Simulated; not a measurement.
# Single-point calculation, with input and output: LiPt

System: LiPt (P-6m2, 2 atoms in the cell).
Method: DFT r2SCAN, scalar-relativistic, plane waves, PAW, no spin polarisation.

The structure derives from an entry of the Crystallography Open Database. It belongs to a series of runs on one base structure; here: bands on a fine mesh, Fermi surface.

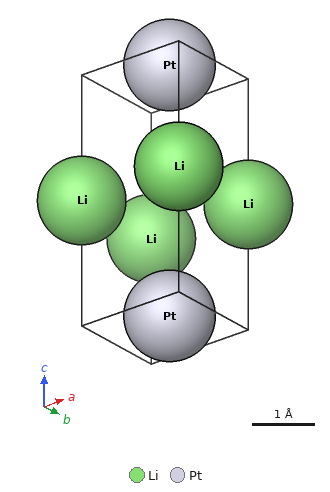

Fig. 1: The structure (spheres-only view of the cell of the calculation, seen at an oblique angle). An atom can appear more than once, as a periodic image.

Summary:

- outcome: converged
- space group (tolerance 0.01 Å): P-6m2 (187)
- electrons treated: 21
- free energy: −12743.2152 eV
- Fermi energy: 13.938 eV
- gap on the k-point mesh: none (metallic)
- pressure: 0.37 GPa
- largest force (length of the vector): under 0.001 eV/Å
- hardware: 4 threads of Arm Neoverse V1, 24 GiB of memory available, shared host
- wall time: 11 s (CPU time 44 s)
- peak memory: 0.52 GiB

Remarks:

Spin–orbit coupling is left out, which matters for Pt.

Input file:
```yaml
crystal:
  lattice:
    - [2.7280021636, 0.0, 0.0]
    - [-1.3640010818, 2.3625191753, 0.0]
    - [0.0, 0.0, 4.2260015415]
  atoms:
    - { symbol: Li, position: [0.0, 0.0, 0.5] }
    - { symbol: Pt, position: [0.6666666667, 0.3333333333, 0.0] }
basis:
  ecutwfc: 500
  ecutrho_ratio: 4
kpoints:
  mp_grid: { grid: [14, 14, 8] }
hamiltonian:
  xc: r2scan
scf:
  occupations: { method: gaussian, width: 0.05 }
output:
  forces: true
  stress: true
  eigenvalues: true
  eigenstates:
    nscf_kmesh: { grid: [26, 26, 14] }
    de_dk: true
    e_range: [-2.5, 2.5]
  write_density: true
  write_potential: true
  elf: true
  volumetric_format: npy
```

Launch command:
```bash
dft run input.yaml --threads 4 --pin off --max-ram 9216MiB --backend cpu --events-out ev --progress --plain --runs-dir out
```

What the program printed:
```
Engine: dft, aarch64-unknown-linux-gnu
Pseudopotentials: kind: paw
Pseudopotential: Li, paw, valence charge 3, recommended cutoff 500 eV (meta_gga), Li.paw
Pseudopotential: Pt, paw, valence charge 18, recommended cutoff 500 eV (meta_gga), Pt.paw
Functional definition: r2SCAN
  parameter k0 = 0.174
  parameter k1 = 0.065
  parameter a1 = 4.9479
  exchange = r2scan_x(k0 = k0, k1 = k1, a1 = a1)
  correlation = r2scan_c
Crystal: 2 atoms, lattice volume = 27.236 Å³
Basis set: ecut = 500 eV, 687 PW (Γ), exchange–correlation on 80×80×128 points (64 copies of the dense FFT grid, shifted against one another)
Bands: 15, of which v1, the nominal top of the filled ones, is band 11 counted from 1 (10 counted from 0)
Symmetry: 12 space group operations
Space group: P-6m2 (ITA 187), of the structure as read, at distance tolerance 3.0e-5 Å
k-points: 120 of 1568 (time reversal used)
Non-local potential: Li, projectors of the file, l = 0: 3, l = 1: 2, l = 2: 1
Non-local potential: Pt, projectors of the file, l = 0: 3, l = 1: 2, l = 2: 2, l = 3: 1
PAW form: soft (Blöchl's): semilocal exchange-correlation on the pseudo side does not see the compensation charge
PAW frozen core: Pt, regenerated for the run's functional (the file was generated under x = pbe(κ = 0.804, μ = 0.2195149727645171), c = pbe(β = 0.06672455060314922))
PAW one-centre angular grid: Li, 302 points (default); XC on 327 of its mesh's 2665 points in the sphere
PAW one-centre angular grid: Pt, 590 points (default); XC on 160 Gauss nodes
Initial density: superposition of atomic densities (neutral atoms: chi_scale 0, normalization atom), corrected by the library's trained network
Initial wavefunctions: pseudopotential atomic-orbital guess
Functional: x = r2scan, c = r2scan; τ floored in thin density (d = 2e-4 eV/Å³)
SCF iter   1: F=—  HF=-12743.187822 eV  |F-HF|=—  |Δ(HF+E_count)|=         —  Δρ=1.20e-2  dr2=6.08e-2  dr2_τ=1.95e-2  ethr=1.77e-3  ⟨swp⟩=5.6  Hψ=8949  notcnv=0
preconditioner: auto → none  [insulator: Δε(μ)=0.127 eV  Ē_g=11.739 eV  σ=0.050 eV  W_gap=0.63  n_scr=2 (ndim 8)  ℏωp=23.6 eV  f_vac=0.000  D(μ)=0.14/eV (n_scr^D=0)  ε∞_Penn≈5.0]
SCF iter   2: F=—  HF=-12743.219515 eV  |F-HF|=—  |Δ(HF+E_count)|=   3.17e-2  Δρ=8.31e-3  dr2=2.11e-2  dr2_τ=5.61e-3  ethr=2.89e-4  ⟨swp⟩=2.7  Hψ=3869  notcnv=0  defer=55
SCF iter   3: F=—  HF=-12743.215085 eV  |F-HF|=—  |Δ(HF+E_count)|=   4.43e-3  Δρ=2.22e-3  dr2=1.13e-3  dr2_τ=4.60e-5  ethr=1.00e-4  ⟨swp⟩=2.1  Hψ=2832  notcnv=0  defer=55
SCF iter   4: F=—  HF=-12743.215341 eV  |F-HF|=—  |Δ(HF+E_count)|=   2.55e-4  Δρ=7.99e-4  dr2=5.06e-4  dr2_τ=1.83e-5  ethr=5.39e-6  ⟨swp⟩=2.0  Hψ=2894  notcnv=0  defer=55
SCF iter   5: F=—  HF=-12743.215245 eV  |F-HF|=—  |Δ(HF+E_count)|=   9.51e-5  Δρ=3.75e-4  dr2=1.03e-4  dr2_τ=1.06e-6  ethr=2.41e-6  ⟨swp⟩=1.0  Hψ=1748  notcnv=0  defer=55
SCF iter   6: F=—  HF=-12743.215226 eV  |F-HF|=—  |Δ(HF+E_count)|=   1.93e-5  Δρ=6.90e-5  dr2=3.46e-6  dr2_τ=4.12e-8  ethr=4.92e-7  ⟨swp⟩=1.8  Hψ=1948  notcnv=0  defer=55
SCF iter   7: F=—  HF=-12743.215225 eV  |F-HF|=—  |Δ(HF+E_count)|=   1.24e-6  Δρ=1.26e-5  dr2=1.03e-7  dr2_τ=1.65e-9  ethr=1.65e-8  ⟨swp⟩=2.0  Hψ=2135  notcnv=0  defer=55
SCF iter   8: F=—  HF=-12743.215227 eV  |F-HF|=—  |Δ(HF+E_count)|=   2.08e-6  Δρ=1.83e-6  dr2=2.65e-9  dr2_τ=9.73e-11  ethr=4.89e-10  ⟨swp⟩=2.2  Hψ=2268  notcnv=0  defer=55
SCF iter   9: F=—  HF=-12743.215227 eV  |F-HF|=—  |Δ(HF+E_count)|=  2.95e-10  Δρ=4.04e-7  dr2=9.40e-11  dr2_τ=4.49e-12  ethr=1.26e-11  ⟨swp⟩=2.0  Hψ=2180  notcnv=0  defer=55
SCF iter  10: F=-12743.215227 eV  HF=-12743.215227 eV  |F-HF|=0.00e0  |Δ(HF+E_count)|=  1.82e-12  Δρ=2.56e-8  dr2=1.15e-13  dr2_τ=5.03e-14  ethr=1.00e-12  ⟨swp⟩=7.0  Hψ=7598  notcnv=0
SCF 1 converged in 10 iterations: F = -12743.215227 eV  dr2 = 1.15e-13
  greatest PAW one-centre occupation: 1.000 electrons in one spin orbital (limit 2), on the Pt atom at site 1 (counted from 0), in its partial waves of l = 0
```

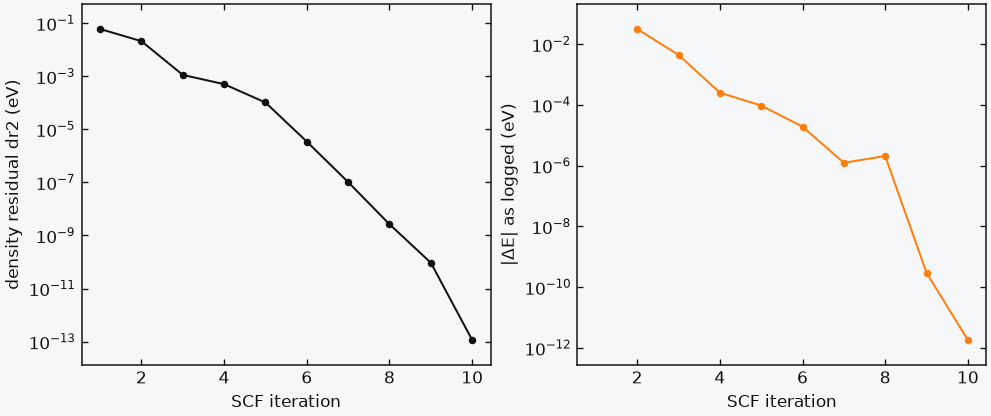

Fig. 2: Convergence of the self-consistent field: density residual dr2 and size of the energy change against the SCF iteration. The residual falls at every step.

```
NSCF: frozen V_eff on 560 k-points
SCF converged after 10 iterations
Free energy (F): -12743.215227 eV
Harris-Foulkes:  -12743.215227 eV  (|F-HF|=0.00e0)
Internal energy: -12743.215069 eV  (E = F + TS)
E sigma→0 (E₀):  -12743.215148 eV
Entropy (-TS):   -0.000158 eV (-0.079 meV/atom)
Fermi energy:    13.938007 eV
--- Per-component energies (eV) ---
  E_band       = -363.385164
  E_kinetic    = 661.986786
  E_local      = -2412.205580  (includes V_loc(G=0)·N_el)
  E_nonlocal   = 168.058126
  E_hartree    = 932.398814
  E_xc         = -261.709197
  E_vxc        = -354.818797  (∫ρ·V_xc dr)
  E_paw        = -9501.850030  (= ΣΔE_a)
  E_vpaw       = -314.297333  (= ΣTr[D̂ρ^β])
  E_aug_tail   = 0.000073  (compensation charges beyond the density's cutoff)
  E_vtau       = 23.093938  (kinetic-family band-sum trace: ∫τ·v_τ [+ j·A + Jᵃ·Aᵃ] dr)
  E_ewald      = -2329.662565
  E_core_change = -0.231494  (= ΣΔE_core)
  E_smearing   = -0.000158  (= −TS)
  E_closure    = 0.000000  (closes the sum)
  Σ components = -12743.215227   (vs F -12743.215227, Δ=0.00e0)
--- Forces (eV/Å), atoms counted from 1 ---
  atom   1  Li     0.00000000     0.00000000     0.00000000
  atom   2  Pt     0.00000000    -0.00000000     0.00000000
  max |Σ_I F_I| component: 1.62e-17 eV/Å
--- Stress (GPa, compression-positive) ---
        1.266578      -0.000000       0.000000
       -0.000000       1.266578       0.000000
        0.000000       0.000000      -1.416157
  P = ⅓ Tr σ = 0.3723 GPa (3.723 kbar)
--- Band table (eV; the first three rows and the last of 120) ---
  k-point 0: bands = ["-86.3273", "-39.8208", "-39.7762", "-39.7762", "-33.3607", "5.3828", "9.0522", "10.6206", "10.6206", "13.0161", "13.0161", "14.2913", "21.7800", "30.6765", "31.9168"]
  k-point 1: bands = ["-86.3273", "-39.8213", "-39.7762", "-39.7762", "-33.3600", "5.4176", "9.1407", "10.6225", "10.6225", "13.0076", "13.0076", "13.8756", "22.3607", "30.6201", "31.9282"]
  k-point 2: bands = ["-86.3273", "-39.8225", "-39.7762", "-39.7762", "-33.3584", "5.5018", "9.4160", "10.6271", "10.6271", "12.9295", "12.9871", "12.9871", "23.7863", "30.4752", "31.8822"]
  k-point 119: bands = ["-86.2911", "-40.1368", "-40.0668", "-39.7518", "-33.3129", "9.6652", "9.7756", "10.3643", "10.7120", "11.9480", "16.8649", "19.5757", "20.3901", "20.5494", "22.7173"]
--- Fermi surface from the table of eigenstates, both spin states counted (twice the sheets' area in a run without spin) ---
  How far the three rows differ hints at the mesh's error and does not bound it.
  reading                E - E_F (eV)   area (Å⁻²)  resistivity times mean free path along x, y, z (Ω·m²), under one mean free path over the surface
  by tetrahedra                0.1660       31.270  7.2633e-16  7.2633e-16  3.1747e-15
  by the states' slopes  not read: the table lacks a row of a band that the level cuts (widen output.eigenstates.e_range, raise output.eigenstates.top_band)
  on every second point        0.1725       27.548  8.3157e-16  8.3157e-16  3.3535e-15
```

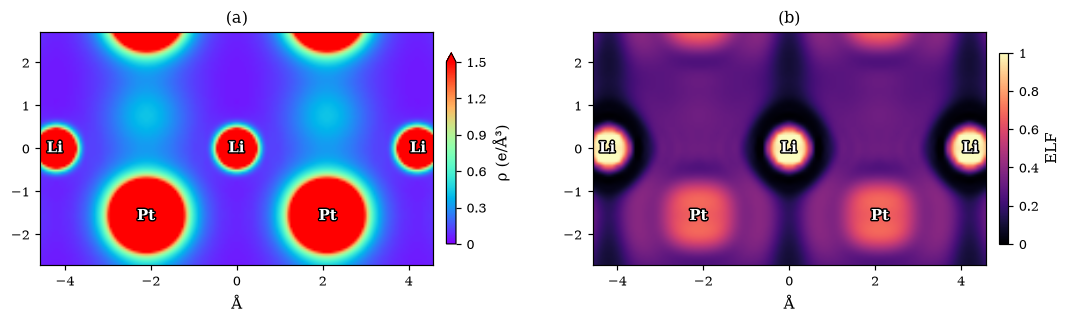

Fig. 3: (a) valence electron density; (b) ELF on the (110) plane of the conventional cell. The section cuts through Li and Pt sites. Li–Pt (2.64 Å): ρ is about 0.28 e/Å³ halfway; the ELF is about 0.35 at the midpoint (no localised pair between them). Away from the nuclei the density in this plane falls to 0.05 e/Å³ at its lowest. The strong features right at Li and Pt lie inside the PAW spheres (semicore, d or f shells) and say nothing about bonding. In a PAW calculation such maps are meaningful between the atoms, not at the nuclei.

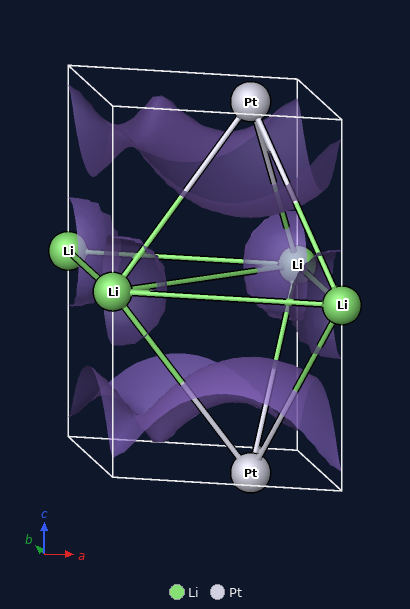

Fig. 4: Isosurface of the valence charge density (pseudo) at 0.3 e/Å³ (purple), seen slightly off an axis. Sticks mark near contacts. The outline is the cell set on symmetry axes. At this value the density is joined into sheets; it holds about 90 % of the electrons treated as valence (semicore included). It is pinched off along the Li–Pt (2.64 Å) and Li–Li (2.73 Å) contacts. On the grid the lowest density along these lines, outside the cores, is 0.14 e/Å³ (Li–Pt, 2.64 Å), 0.06 e/Å³ (Li–Li, 2.73 Å) and 0.42 e/Å³ (Pt–Pt, 2.73 Å).
